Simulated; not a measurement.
# MgAu (100): surface energy and levels, part 2 of 2

The task, for MgAu: compute energy, relaxation and work function or band edges of the (100) face.

DFT PBE, scalar-relativistic, plane waves, PAW. Earlier steps stand in the parts before.

## 5. Relaxing the (100) slab

The input, input.yaml:

```yaml
crystal:
  lattice:
    - [3.3055208639, 0.0, 0.0]
    - [0.0, 3.3055208639, 0.0]
    - [0.0, 0.0, 28.2220834556]
  atoms:
    - { symbol: Mg, position: [0.5, 0.5, 0.2657493382] }
    - { symbol: Au, position: [0.0, 0.0, 0.3243120036] }
    - { symbol: Mg, position: [0.5, 0.5, 0.3828746691] }
    - { symbol: Au, position: [0.0, 0.0, 0.4414373345] }
    - { symbol: Mg, position: [0.5, 0.5, 0.5] }
    - { symbol: Au, position: [0.0, 0.0, 0.5585626655] }
    - { symbol: Mg, position: [0.5, 0.5, 0.6171253309] }
    - { symbol: Au, position: [0.0, 0.0, 0.6756879964] }
    - { symbol: Mg, position: [0.5, 0.5, 0.7342506618] }
basis:
  ecutwfc: 420
kpoints:
  mp_grid: { grid: [11, 11, 1] }
hamiltonian:
  xc: pbe
scf:
  occupations: { method: gaussian, width: 0.1 }
output:
  forces: true
  eigenvalues: true
  write_density: true
  write_potential: true
  elf: true
  volumetric_format: npy
relax:
  adjacent_minimum: "off"
  f_tol: 0.02
  max_steps: 60
efield:
  axis: 3
  dipole_correction: true
  ramp_width: 0.04
```

On the command line:

```sh
$ dft run input.yaml --threads 1 --pin off --max-ram 3072MiB --backend cpu --events-out ev --progress --plain --runs-dir out
```

The program printed:

```text
Warning: RAYON_NUM_THREADS=1 ignored (pool sized by the plan → 1); use --threads N
Engine: dft, aarch64-unknown-linux-gnu
Pseudopotentials: kind: paw
Pseudopotential: Mg, paw, valence charge 10, recommended cutoff 420 eV (normal), Mg.paw
Pseudopotential: Au, paw, valence charge 19, recommended cutoff 420 eV (normal), Au.paw
Functional definition: PBE
  parameter kappa = 0.804
  parameter beta = 0.06672455060314922
  exchange = pbe_x(kappa = kappa, mu = beta*pi^2/3)
  correlation = pbe_c(beta = beta)
Crystal: 9 atoms, lattice volume = 308.368 Å³
Basis set: ecut = 420 eV, 6103 PW (Γ), exchange–correlation on 48×48×384 points (8 copies of the dense FFT grid, shifted against one another)
Bands: 76, of which v1, the nominal top of the filled ones, is band 63 counted from 1 (62 counted from 0)
Symmetry: 8 space group operations
k-points: 21 of 121
Non-local potential: Mg, projectors of the file, l = 0: 3, l = 1: 2, l = 2: 1
Non-local potential: Au, projectors of the file, l = 0: 3, l = 1: 2, l = 2: 2, l = 3: 1
PAW form: soft (Blöchl's): semilocal exchange-correlation on the pseudo side does not see the compensation charge
PAW one-centre angular grid: Mg, 110 points (default); XC on 64 Gauss nodes
PAW one-centre angular grid: Au, 590 points (default); XC on 64 Gauss nodes
Initial density: superposition of atomic densities (neutral atoms: chi_scale 0, normalization atom), corrected by the library's trained network
Initial wavefunctions: pseudopotential atomic-orbital guess
Functional: x = pbe(κ = 0.804, μ = 0.2195149727645171), c = pbe(β = 0.06672455060314922)
SCF iter   1: F=—  HF=-62220.344022 eV  |F-HF|=—  |Δ(HF+E_count)|=         —  Δρ=1.57e-3  dr2=1.50e-1  ethr=1.77e-3  p=0.000 e·Å  D=6.55e-14 V/Å  ΔV_dip=-0.00 eV  dr2_dipole=5.42e-9  V_vac-E_F(+/−)=3.56/3.56 eV  ⟨swp⟩=10.0  Hψ=7153  notcnv=0  defer=25
efield: sawtooth ramp at fractional position 0.9800 (placed from the atoms, in the widest stretch of the axis that holds none; the zero of the levels goes with the place), width 0.0400; the density the first Hamiltonian is built on has a dipole p = 0.000 e·Å; the dipole correction subtracts the counter field D = 6.55e-14 V/Å, which shifts the + side's vacuum level by -0.00 eV against the − side's; the planar-averaged density in the ramp window peaks in size at 4.5e-5 e/Å³
preconditioner: auto → LDOS  [metal: Δε(μ)=0.092 eV  Ē_g=7.914 eV  σ=0.100 eV  W_gap=0.46  n_scr=72 (ndim 8)  ℏωp=15.5 eV  f_vac=0.422  D(μ)=3.26/eV (n_scr^D=12)  β→1.0]
SCF iter   2: F=—  HF=-62220.338400 eV  |F-HF|=—  |Δ(HF+E_count)|=   5.62e-3  Δρ=1.14e-3  dr2=2.18e-2  ethr=1.19e-4  p=0.000 e·Å  D=1.20e-5 V/Å  ΔV_dip=-0.00 eV  dr2_dipole=4.42e-9  V_vac-E_F(+/−)=3.40/3.40 eV  ⟨swp⟩=2.0  Hψ=2147  notcnv=0  defer=70
SCF iter   3: F=—  HF=-62220.336522 eV  |F-HF|=—  |Δ(HF+E_count)|=   1.88e-3  Δρ=3.87e-4  dr2=1.19e-3  ethr=1.73e-5  p=0.000 e·Å  D=3.82e-6 V/Å  ΔV_dip=-0.00 eV  dr2_dipole=1.49e-10  V_vac-E_F(+/−)=3.44/3.44 eV  ⟨swp⟩=2.0  Hψ=2056  notcnv=0  defer=70
SCF iter   4: F=—  HF=-62220.336506 eV  |F-HF|=—  |Δ(HF+E_count)|=   1.62e-5  Δρ=7.29e-5  dr2=2.39e-5  ethr=9.42e-7  p=0.000 e·Å  D=2.22e-6 V/Å  ΔV_dip=-0.00 eV  dr2_dipole=2.70e-10  V_vac-E_F(+/−)=3.43/3.43 eV  ⟨swp⟩=2.0  Hψ=2051  notcnv=0  defer=68
iter 5 did not close the SCF: its close was put off for the readings that it lacked (scf_convergence_deferred on its scf_iter line)
SCF iter   5: F=-62220.336514 eV  HF=-62220.336516 eV  |F-HF|=2.33e-6  |Δ(HF+E_count)|=   9.85e-6  Δρ=2.57e-5  dr2=5.03e-6  ethr=1.90e-8  p=0.000 e·Å  D=6.67e-7 V/Å  ΔV_dip=-0.00 eV  dr2_dipole=3.04e-11  V_vac-E_F(+/−)=3.43/3.43 eV  ⟨swp⟩=3.0  Hψ=2524  notcnv=0  defer=66
iter 6 did not close the SCF: its close was put off until two iterations running show no level that it waits for move by more than its bar (scf_convergence_deferred on its scf_iter line)
SCF iter   6: F=-62220.336516 eV  HF=-62220.336516 eV  |F-HF|=2.46e-7  |Δ(HF+E_count)|=   6.30e-7  Δρ=1.14e-5  dr2=5.71e-7  ethr=3.99e-9  p=0.000 e·Å  D=2.47e-7 V/Å  ΔV_dip=-0.00 eV  dr2_dipole=6.01e-13  V_vac-E_F(+/−)=3.42/3.42 eV  ⟨swp⟩=19.6  Hψ=14343  notcnv=0
iter 7 did not close the SCF: its close was put off until two iterations running show no level that it waits for move by more than its bar (scf_convergence_deferred on its scf_iter line)
SCF iter   7: F=-62220.336517 eV  HF=-62220.336517 eV  |F-HF|=3.95e-9  |Δ(HF+E_count)|=   1.34e-8  Δρ=2.05e-6  dr2=2.78e-8  ethr=4.54e-10  p=0.000 e·Å  D=8.80e-8 V/Å  ΔV_dip=-0.00 eV  dr2_dipole=4.02e-16  V_vac-E_F(+/−)=3.42/3.42 eV  ⟨swp⟩=9.3  Hψ=11511  notcnv=0
SCF iter   8: F=-62220.336517 eV  HF=-62220.336517 eV  |F-HF|=2.91e-11  |Δ(HF+E_count)|=   1.94e-8  Δρ=6.20e-7  dr2=1.89e-9  ethr=2.21e-11  p=0.000 e·Å  D=3.03e-8 V/Å  ΔV_dip=-0.00 eV  dr2_dipole=1.74e-14  V_vac-E_F(+/−)=3.42/3.42 eV  ⟨swp⟩=8.8  Hψ=10405  notcnv=0
SCF 1 converged in 8 iterations: F = -62220.336517 eV  dr2 = 1.89e-9
relax step   1: F+E_penalty+E_count = -62220.33651653 eV  Δ(F+E_penalty+E_count) = +0.000e0 eV  max|allowed force component| = 3.629e-1 eV/Å  Δτ_max = 0.0000 Å  (8 SCF iters, dr2 threshold 1.00e-5 eV, accepted)
[... 15 lines left out ...]
relax step   2: F+E_penalty+E_count = -62220.39511978 eV  Δ(F+E_penalty+E_count) = -5.860e-2 eV  max|allowed force component| = 1.089e-1 eV/Å  Δτ_max = 0.1083 Å  (7 SCF iters, dr2 threshold 8.23e-6 eV, accepted)
[... 9 lines left out ...]
relax step   3: F+E_penalty+E_count = -62220.39832776 eV  Δ(F+E_penalty+E_count) = -3.208e-3 eV  max|allowed force component| = 3.760e-2 eV/Å  Δτ_max = 0.0534 Å  (6 SCF iters, dr2 threshold 7.41e-7 eV, accepted)
[... 9 lines left out ...]
relax step   4: F+E_penalty+E_count = -62220.39901169 eV  Δ(F+E_penalty+E_count) = -6.839e-4 eV  max|allowed force component| = 6.259e-3 eV/Å  Δτ_max = 0.0151 Å  (6 SCF iters, accepted)
WARN: The output density's exchange-correlation potential varies sharply where the density is thin. Do not read a vacuum level from v_tot or v_xc, or from such a field of the output density. On a cell that repeats whose density bears no net charge and no dipole along the vacuum's axis use v_es (v_loc + v_h of the components); under efield.dipole_correction with no amplitude use v_es + v_field, which holds any external_charges[].barrier, or the levels of the report's work_function block, which leave it out; under a non-zero efield.amplitude the vacuum is tilted and has no level; on a cell that repeats and bears such a dipole with no correction it is tilted too, and efield.dipole_correction with no amplitude gives each side of its ramp a level where efield: is served; in a cell that repeats whose density bears a net charge (total_charge, or a fill off its count) it is curved and has none; of a slab under crystal.periodic whose density bears no net charge use v_es, which has a level on each side, short of where the two are joined; of another it falls or rises all the way out and has none; of a slab beside external_charges read slab_vacuum_level instead, which it has where they leave it neutral. The grid or the basis barely resolves most such structure, and the values can differ between equally converged runs; as a rule a tighter scf.convergence.dr2_threshold does not remove it. Where the density itself ripples (under the LDA too) a higher basis.ecutwfc lessens it. The files hold the spikes' plane waves up to the density's cutoff. Files: v_tot_of_output_density and the like, and their columns of v_z.tsv (output.write_potential); v_xc_of_output_density and the like, and their columns of v_comp_z.tsv (output.write_potential_components). Measured: with its Gaussian average of σ = 0.25 Å subtracted twice, the exchange-correlation potential is over 0.1 eV at 1720 of the grid points where the equally averaged density (valence and model cores) is under 1e-3 e/Å³, and 1.68 eV at the most among them, at an averaged density of 3.2e-7 e/Å³. The input density's (outcome.potential() and, of a run that writes arrays, v_tot and v_xc) is over 0.1 eV, so measured, at 131 points of its own thin density, 0.277 eV at the most. See output.write_potential in the manual, Limitations
SCF converged after 6 iterations
Free energy (F): -62220.399012 eV
Harris-Foulkes:  -62220.399012 eV  (|F-HF|=1.02e-9)
Internal energy: -62220.383932 eV  (E = F + TS)
E sigma→0 (E₀):  -62220.391472 eV
Entropy (-TS):   -0.015080 eV (-1.676 meV/atom)
Fermi energy:    5.342785 eV
Dipole field:    D = 0.000000 V/Å  (p = 0.000000 e·Å, saw-weighted, corrected)
Work function:   Φ+ = 3.3792 eV   Φ− = 3.3793 eV
Levels:          The Fermi level and band energies are counted from a zero that moves with the ramp; work functions are not
--- Per-component energies (eV) ---
  E_band       = -3836.346363
  E_kinetic    = 2797.951085
  E_local      = -166267.678285  (includes V_loc(G=0)·N_el)
  E_nonlocal   = 763.899112
  E_hartree    = 80872.090140
  E_xc         = -1059.611146
  E_vxc        = -1291.310667  (∫ρ·V_xc dr)
  E_paw        = -40285.336952  (= ΣΔE_a)
  E_vpaw       = -1583.429062  (= ΣTr[D̂ρ^β])
  E_aug_tail   = 0.005592  (compensation charges beyond the density's cutoff)
  E_efield     = 0.000000  (sawtooth field / dipole correction)
  E_vefield    = 0.000000  (∫n·V_field dr)
  E_ewald      = 60958.296522
  E_smearing   = -0.015080  (= −TS)
  E_closure    = -0.000000  (closes the sum)
  Σ components = -62220.399012   (vs F -62220.399012, Δ=0.00e0)
--- Forces (eV/Å), atoms counted from 1 ---
  atom   1  Mg     0.00000000     0.00000000    -0.00625931
  atom   2  Au    -0.00000000     0.00000000     0.00219699
  atom   3  Mg     0.00000000     0.00000000     0.00363860
  atom   4  Au     0.00000000     0.00000000     0.00436685
  atom   5  Mg     0.00000000     0.00000000     0.00000010
  atom   6  Au    -0.00000000     0.00000000    -0.00436668
  atom   7  Mg    -0.00000000     0.00000000    -0.00363857
  atom   8  Au     0.00000000     0.00000000    -0.00219714
  atom   9  Mg    -0.00000000     0.00000000     0.00625920
  max |Σ_I F_I| component: 2.78e-8 eV/Å
--- Band table (eV; the first three rows and the last of 21) ---
  k-point 0: bands = ["-100.7380", "-100.7380", "-100.6352", "-100.6350", "-70.9518", "-70.9518", "-70.5252", "-70.5252", "-70.5027", "-52.1572", "-52.1572", "-52.1490", "-52.1490", "-52.1490", "-52.1490", "-52.0613", "-52.0511", "-52.0497", "-52.0497", "-52.0489", "-52.0489", "-37.7404", "-37.7404", "-37.6841", "-37.6841", "-37.6841", "-37.6841", "-37.2825", "-37.2818", "-37.2726", "-37.2726", "-37.2726", "-37.2726", "-37.2566", "-37.2516", "-37.2516", "-3.3337", "-2.9374", "-2.3378", "-1.6303", "-0.2591", "-0.2401", "-0.1520", "-0.1325", "-0.0206", "0.0391", "0.3680", "0.8017", "0.8017", "0.8950", "0.9092", "0.9092", "1.0831", "1.0831", "1.2511", "1.2972", "1.2972", "1.3122", "1.3129", "1.4263", "1.4660", "3.4298", "4.6456", "5.9239", "7.1278", "8.4087", "8.5696", "9.5794", "10.1825", "10.7985", "10.7985", "11.2505", "11.2505", "11.7643", "12.0190", "12.0190"]
[... 3 lines left out ...]
--- Relaxed structure (4 steps of the walk, 4 accepted, 0 SCFs on fresh bases) ---
  F+E_penalty+E_count = -62220.39901169 eV   max|allowed force component| = 6.259e-3 eV/Å
  atoms:
    - { symbol: Mg, position: [0.5, 0.5, 0.2692515414088845] }
    - { symbol: Au, position: [-3.2318333781952896e-35, 0.0, 0.32194236560133316] }
    - { symbol: Mg, position: [0.5, 0.5, 0.38277873854605066] }
    - { symbol: Au, position: [3.641502397966522e-36, 0.0, 0.4413332238099414] }
    - { symbol: Mg, position: [0.5, 0.5, 0.4999999983819277] }
    - { symbol: Au, position: [-2.5035328986019847e-35, 0.0, 0.5586667731429481] }
    - { symbol: Mg, position: [0.5, 0.5, 0.6172212609178804] }
    - { symbol: Au, position: [4.4153216575344097e-35, 0.0, 0.6780576369979647] }
    - { symbol: Mg, position: [0.5, 0.5, 0.7307484611930696] }
```

Wall time 4.3 min (1 thread of an Arm CPU, shared host); peak memory 0.67 GiB.

Step by step:

```
step  E - E(step 1) (eV/cell)  largest force component (eV/Å)
   1                   0.0000                          0.3629
   2                  -0.0586                          0.1089
   3                  -0.0618                          0.0376
   4                  -0.0625                          0.0063
```

Step 1 is the start.

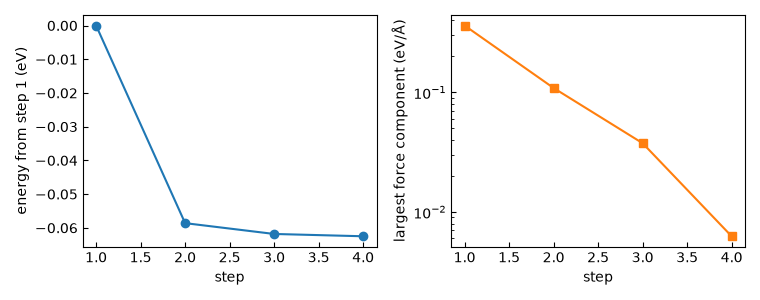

Energy and largest force along the relaxation.

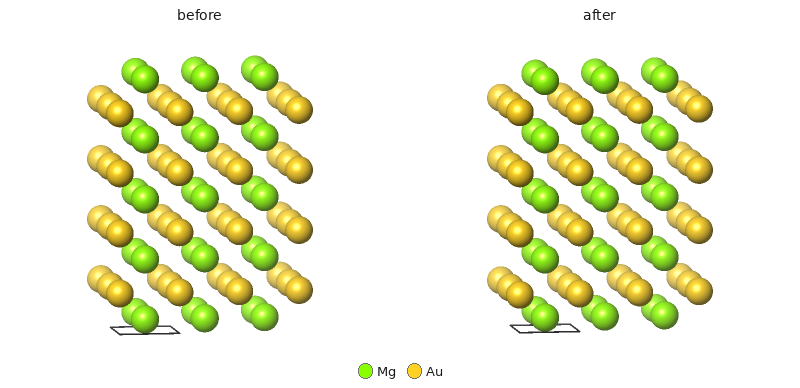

Before and after, at one scale.

This gives work function 3.38 eV.

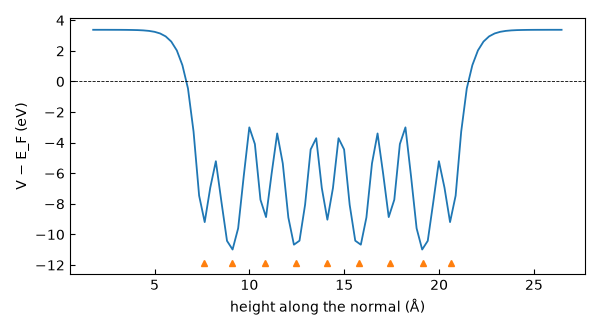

Plane-averaged electrostatic potential energy of an electron across the slab, counted from the Fermi level; triangles mark the atomic planes. The flat parts are the vacuum levels.

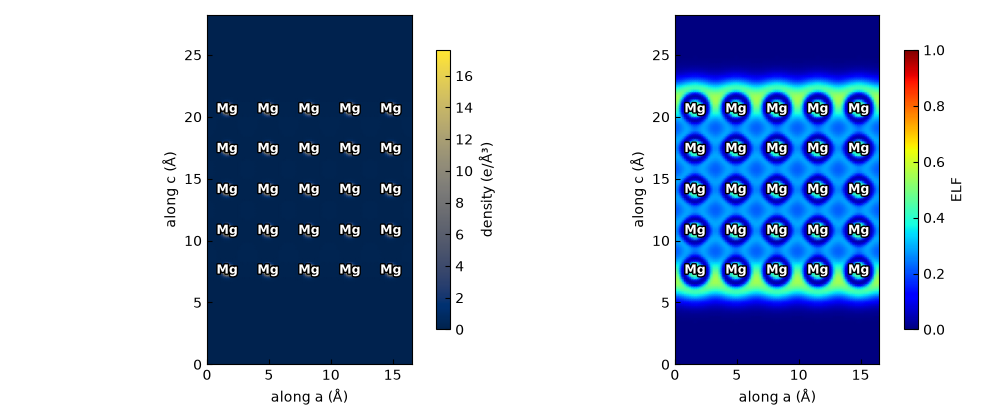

Density (left) and ELF (right) in a lattice plane of the grid's cell (edges 3.31 and 28.22 Å, at 0.500 of the third edge), which holds Mg. Only atoms in the plane are labelled; the density scale stops at 17.62 e/Å³. Both are smooth fields of the valence electrons: close to the nuclei they are not physical.

Outside the cores ELF peaks at 0.56 between the atoms, 1.8 Å from Mg.

## 6. Surface energy and levels of (100)

|  | as cut | relaxed |
| --- | --- | --- |
| work function | 3.42 eV | 3.38 eV |
| dipole along +c (e·Å/cell) | 0.000 | 0.000 |

How the layers moved (bottom to top):

| plane | atoms | spacing to the next, as cut (Å) | relaxed (Å) | change (%) | rumpling (Å) |
| --- | --- | --- | --- | --- | --- |
| 1 | Mg | 1.653 | 1.487 | -10.0 | 0.000 |
| 2 | Au | 1.653 | 1.717 | +3.9 | 0.000 |
| 3 | Mg | 1.653 | 1.653 | 0.0 | 0.000 |
| 4 | Au | 1.653 | 1.656 | +0.2 | 0.000 |
| 5 | Mg | 1.653 | 1.656 | +0.2 | 0.000 |
| 6 | Au | 1.653 | 1.653 | 0.0 | 0.000 |
| 7 | Mg | 1.653 | 1.717 | +3.9 | 0.000 |
| 8 | Au | 1.653 | 1.487 | -10.0 | 0.000 |
| 9 | Mg |  |  |  | 0.000 |

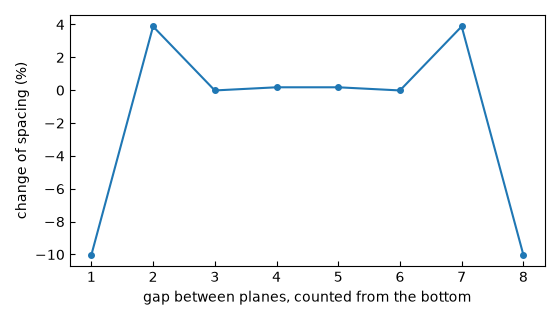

Change of each interlayer spacing on relaxation.

## 7. Outcome

What follows sums up all 2 parts.

| quantity | value |
| --- | --- |
| slab (100), cut with Mg on top | not stoichiometric |
| work function, (100), cut with Mg on top | 3.38 eV |

In words: On (100) the top spacing contracts by 10.0 %, and relaxation gains 0.047 J/m² a face. This cut is not stoichiometric (Mg5Au4); a surface energy would need chemical potentials. The runs treat Au without spin-orbit coupling.
